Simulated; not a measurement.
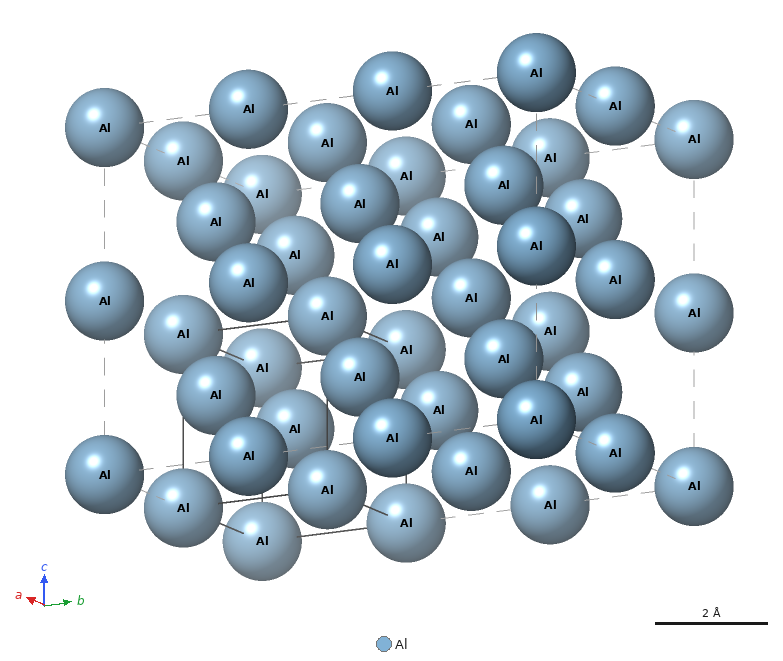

Crystal structure, spheres-only style, seen from a general direction. The structure is repeated 2×3×2 times; solid lines mark one conventional unit cell.

Explain the picture.

- The element is aluminium.
- The space group is I4/mmm (No. 139); the lattice is body-centred tetragonal.
- The cell holds two atoms.

The structure comes from a structure listed in the Materials Project. The cell was then strained or its atoms displaced on purpose. A calculation with the program used it as input.

At this level of theory the cell isn't at rest (compressed, at 17 GPa), so its distances can differ from those at equilibrium, the more so the softer the solid.

The PBEsol single point behind this took 3.1 s on 2 threads of Arm Neoverse V2, with a peak memory of 0.42 GiB. The host was shared with other jobs. The program was a development build.
